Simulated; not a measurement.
# The hydrogen interstitial H_i (antibonding, by Br) in BiBrO (P4/nmm) at charge +1, part 2 of 2

Aim: the structure, spin and electronic states of H_i (antibonding, by Br) in BiBrO (P4/nmm) with charge +1. The model is a cell of 48 host atoms with 1 H put in.

Plane-wave PAW DFT, PBEsol; relaxation and single points of a defect supercell at fixed charge in a uniform background.

So far. Step 2 (Geometry, PBEsol): Among the atoms that came to bonding distance: Br29–H49 1.70 Å (from 2.40).

## (3) Single point on the relaxed structure

Level of this step: plane-wave PAW DFT, PBEsol; single point of a charged defect supercell on the structure relaxed with PBEsol.

The relaxed structure is kept and the sampling changed to a 2×2×2 shifted mesh. This run also reports how far each state near the gap is spread.

The sampling is now a 2×2×2 shifted mesh.

The input, qp1.point/input.yaml:

```yaml
crystal:
  checkpoint: "../qp1.relax_smeared.run"
  host: checkpoint
total_charge: 1
basis:
  ecutwfc: 420
  xc_grid: 2
hamiltonian:
  xc: pbesol
kpoints:
  mp_grid: { grid: [2, 2, 2], shift: [0.5, 0.5, 0.5] }
scf:
  occupations: { method: fermi_dirac, width: 0.01 }
  max_iter: 80
output:
  forces: true
  eigenvalues: true
  charged_corrections:
    epsilon: [7.26, 7.26, 5.05]
    static_epsilon: [52.25, 52.25, 8.43]
    defect_position: [0.500517, 0.375, 0.428176]
  eigenstates: { localisation: true }
  populations: true
  band_densities: [{ bands: [v1, v1] }, { bands: [c1, c1] }]
  write_density: true
  write_potential: true
  volumetric_format: npy
  elf: true
checkpoint:
  read: "../qp1.relax_smeared.run"
  write: "../qp1.point.run"
  compress: false
  write_wavefunctions: false
  write_every: 100000
```

Command:

```
$ dft run input.yaml --threads 4 --pin off --max-ram 7536MiB --backend cpu --events-out ev --progress --plain --runs-dir out
```

Numbers of over 12 decimals in the logs are rounded to 6 here.

The program printed:

```text
[...]
crystal.checkpoint: the structure is that of <dir>, a `relax` run, at its step 9: its result, under pbesol at a charge of 1 e; 49 atoms read, 0 with a starting moment; crystal.structure_sha256 for this input is
[...]
Crystal: 49 atoms, lattice volume = 1017.332 Å³
Basis set: ecut = 420 eV, 19855 PW (Γ), exchange–correlation on 150×150×120 points (8 copies of the dense FFT grid, shifted against one another)
Bands: 273, of which v1, the nominal top of the filled ones, is band 224 counted from 1 (223 counted from 0)
Symmetry: 1 space group operations
[...]
k-points: 4 of 8 (time reversal used)
[...]
iter 1 solved again at ethr=1.64e-5 eV; its pass at ethr=3.10e-3 eV (dr2=7.33e-2 eV) is discarded
[...]
SCF iter   7: F=-248668.224829 eV  HF=-248668.224829 eV  |F-HF|=1.34e-9  |Δ(HF+E_count)|=   4.27e-7  Δρ=1.46e-6  dr2=2.59e-8  ethr=2.23e-11  ⟨swp⟩=12.0  Hψ=8984  notcnv=0
SCF 1 converged in 7 iterations: F = -248668.224829 eV  dr2 = 2.59e-8
[...]
SCF converged after 7 iterations
Free energy (F): -248668.224829 eV
[...]
Internal energy: -248668.224829 eV  (E = F + TS)
E sigma→0 (E₀):  -248668.224829 eV
Fermi energy:    8.487962 eV
[...]
--- Forces (eV/Å), atoms counted from 1 ---
  atom   1  Bi     0.00084998     0.00360530    -0.13418488
  atom   2  Bi    -0.01220057    -0.01116247    -0.12071593
  [... 3 atoms left out ...]
  atom   6  Br     0.00487088     0.00128297     0.09470682
  [... 1 atom left out ...]
  atom   8  Br    -0.01361054    -0.01317233    -0.15346361
  [... 9 atoms left out ...]
  atom  18  Br     0.00137370     0.00530402     0.09466542
  [... 8 atoms left out ...]
  atom  27  Bi     0.01171702     0.01251179     0.12093850
  [... 1 atom left out ...]
  atom  29  Br     0.01290322     0.01335806     0.15426327
  [... 1 atom left out ...]
  atom  31  Br    -0.00156710    -0.00458398    -0.09395567
  [... 11 atoms left out ...]
  atom  43  Br    -0.00468284    -0.00160216    -0.09425774
  [... 1 atom left out ...]
  atom  45  O     -0.00265999     0.00360774     0.00090925
  [... 3 atoms left out ...]
  atom  49  H      0.00046285    -0.00031875    -0.00128819
  max |Σ_I F_I| component: 1.56e-6 eV/Å
[...]
F Makov-Payne    = n/a  (the rows are of the electrons' constant alone; dft place-levels tells what screens the charge)
[...]
--- Band table (eV) ---
[...]
[... further k-points left out ...]
--- Löwdin populations: 49 sites ---
  site symbol       q [e]
     0     Bi     13.7466
     1     Bi     13.7458
  [... 3 atoms left out ...]
     5     Br      7.3456
  [... 1 atom left out ...]
     7     Br      7.1896
  [... 9 atoms left out ...]
    17     Br      7.3457
  [... 8 atoms left out ...]
    26     Bi     13.7459
  [... 1 atom left out ...]
    28     Br      7.1891
  [... 1 atom left out ...]
    30     Br      7.3455
  [... 11 atoms left out ...]
    42     Br      7.3456
  [... 1 atom left out ...]
    44      O      6.7761
  [... 3 atoms left out ...]
    48      H      0.8733
  spilling = 0.004231 (of n_electrons = 448.000000)
--- Band densities, each state counted as filled ---
  window                                       electrons  max residual (eV)  cut levels
  bands: [v1, v1]                               2.000000             3.3e-9           0
  bands: [c1, c1]                               2.000000             1.7e-4           0
```

Run time: 45 s. Hardware: 4 threads of Intel Xeon Platinum 8488C (Sapphire Rapids), shared host; peak memory 4.9 GiB.

Under PBEsol at a 2×2×2 shifted mesh the largest force component on this structure is 0.15 eV/Å, so it isn't at rest in these settings.

From eigenstates.tsv, first k-point; energies on the run's zero. The participation number counts the atoms that a state is spread over, of 49; bands count from 0.

| spin | band | energy (eV) | occupation | participation | largest share on | share |
| --- | --- | --- | --- | --- | --- | --- |
| both | 218 | 6.802 | 2.00 | 27.3 | Br43 | 0.06 |
| both | 219 | 6.811 | 2.00 | 26.1 | Br7 | 0.07 |
| both | 220 | 6.826 | 2.00 | 22.2 | Br19 | 0.07 |
| both | 221 | 6.982 | 2.00 | 28.4 | Br19 | 0.06 |
| both | 222 | 6.993 | 2.00 | 29.4 | Br19 | 0.05 |
| both | 223 | 7.080 | 2.00 | 34.7 | Br42 | 0.05 |
| both | 224 | 9.895 | 0.00 | 41.1 | Bi13 | 0.03 |
| both | 225 | 10.212 | 0.00 | 36.9 | Bi26 | 0.05 |
| both | 226 | 10.411 | 0.00 | 39.8 | Bi4 | 0.04 |
| both | 227 | 10.418 | 0.00 | 38.8 | Bi16 | 0.05 |
| both | 228 | 10.642 | 0.00 | 34.9 | Bi3 | 0.06 |

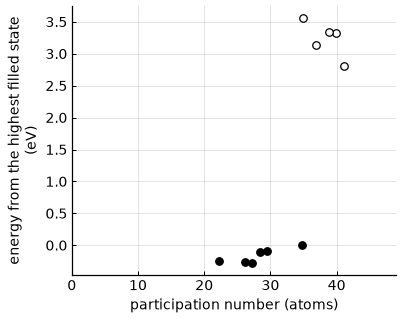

States next to the filling edge at the first k-point: energy against spread. Filled marks are occupied, open marks empty.

Under PBEsol at the first k-point of a 2×2×2 shifted mesh, the highest filled state is spread over 35 of 49 atoms, and the lowest empty one, 2.81 eV above it, is spread over 41 of 49 atoms.

Valence electrons by atom (Löwdin), nearest atoms first, with the excess over far atoms of the same element, which can also hold differences between inequivalent host sites (the log counts sites from 0):

| atom | distance from the centre (Å) | electrons | excess |
| --- | --- | --- | --- |
| H49 | 0.58 | 0.873 | - |
| Br8 | 1.40 | 7.190 | -0.133 |
| Br29 | 2.12 | 7.189 | -0.133 |
| Bi27 | 2.78 | 13.746 | -0.001 |
| Br43 | 3.20 | 7.346 | 0.023 |
| Br31 | 3.21 | 7.346 | 0.023 |
| Br18 | 3.66 | 7.346 | 0.023 |
| Br6 | 3.68 | 7.346 | 0.023 |

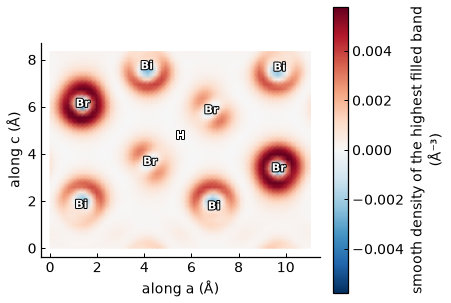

Smooth density of the highest filled band in the ac plane at fractional y = 0.375, through the centre, with atoms of Bi and Br and H within 0.45 Å of it.

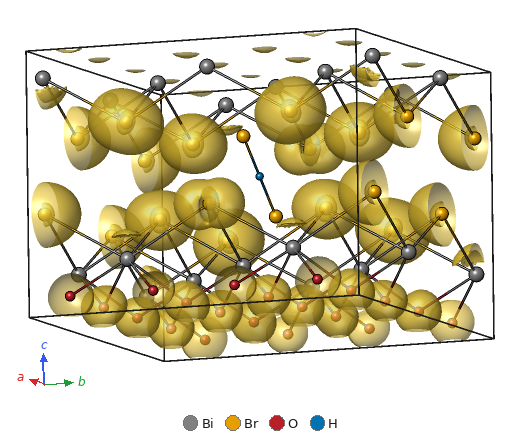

Surfaces of smooth density of the highest filled band = ±0.0057 Å⁻³, which hold about 50 % of the integral of its size. The two colours are the two signs.

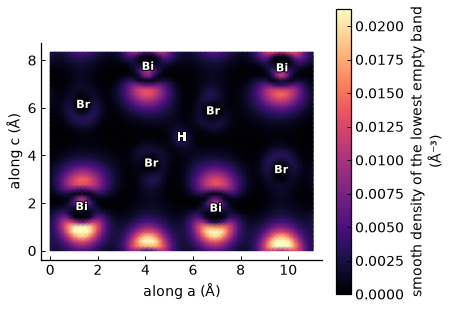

Smooth density of the lowest empty band in the ac plane at fractional y = 0.375, through the centre, with atoms of Bi and Br and H within 0.45 Å of it.

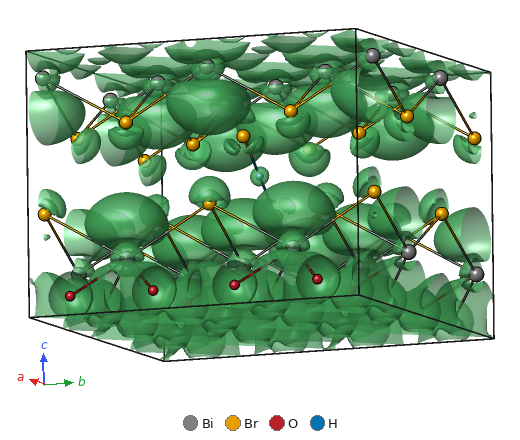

Surface of smooth density of the lowest empty band = 0.0023 Å⁻³, which holds about 70 % of the integral of its size.

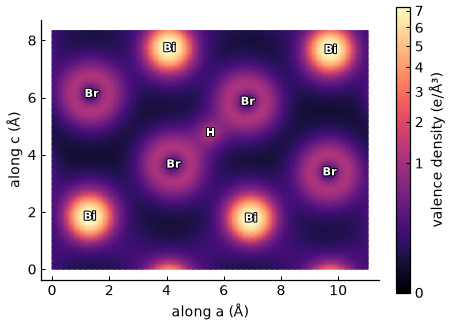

Valence density in the ac plane at fractional y = 0.375, through the centre, with atoms of Bi and Br and H within 0.45 Å of it. It is the smooth field of the valence electrons, not physical close to the nuclei. The colour scale is stretched toward low values.

From the caveats of place-levels on the PBEsol run of this state at a 2×2×2 shifted mesh, each cut to its opening words:

- charge +1: it parts from the run at its places by a charge that spreads by about 5.3 Å along one vector (1.9 Å or more is wide), by its potential at epsilon [7.26, 7.26, [...]

## (4) Summary of results

| Item | Value |
| --- | --- |
| charge | +1 |
| total moment | none, the run has no spin polarisation |
| energy gained in the first finished relaxation of this state as set up | 1.01 eV, from the start as set up |
| largest displacement from the places given at the start | 0.59 Å |
| neighbours of H49 | Br 1.70, Br 1.70, Bi 3.30, Bi 3.30, Br 3.40, Br 3.40, Br 3.40, Br 3.40 Å |
| highest filled state at the first k-point | spread over 35 of 49 atoms |
| lowest empty state at the first k-point | 2.81 eV above it, spread over 41 of 49 atoms |

At charge +1 the cell relaxes by 1.01 eV from its start (a figure that depends in part on that start) in its first finished relaxation; after the last one (PBEsol) atoms stand up to 0.59 Å from the places given at the start; at the first k-point the highest filled state is spread over 35 of 49 atoms and the lowest empty one lies 2.81 eV above it. place-levels (PBEsol) holds charge +1 at 0 μB. The energy fell by 1.009 eV from the randomly displaced start; against the sites as typed, H49 ends farthest off, by 0.59 Å, once the mean shift is taken out. Against a neutral run at the same places, place-levels reads the difference in charge as wide (5.33 Å where it is widest against the cell, wide from 1.91 Å); the carrier so read can be that of either run. Keep in mind: the images are only 8.3 Å apart; PBEsol makes the gap too small and tends to spread out bound carriers; spin–orbit coupling, which can matter with heavy atoms, is left out; force components of up to 0.15 eV/Å remain in a run at the final settings.

[Logs are printed without paths, hosts, clocks, repeated set-up lines and the standing remarks that a program may print on its own settings, such as how far it seeks lower states.]

[Hosts, paths, dates, database ids (printed as entryN), source tags and the programs' standing remarks are cut or masked in the printed files.]

[A defect's name tells the site on which it was built; relaxed atoms can leave that site.]

[For some hosts the program warned that the k-mesh of the response run may be too coarse for force constants and the static dielectric constant; such warnings are not shown here.]
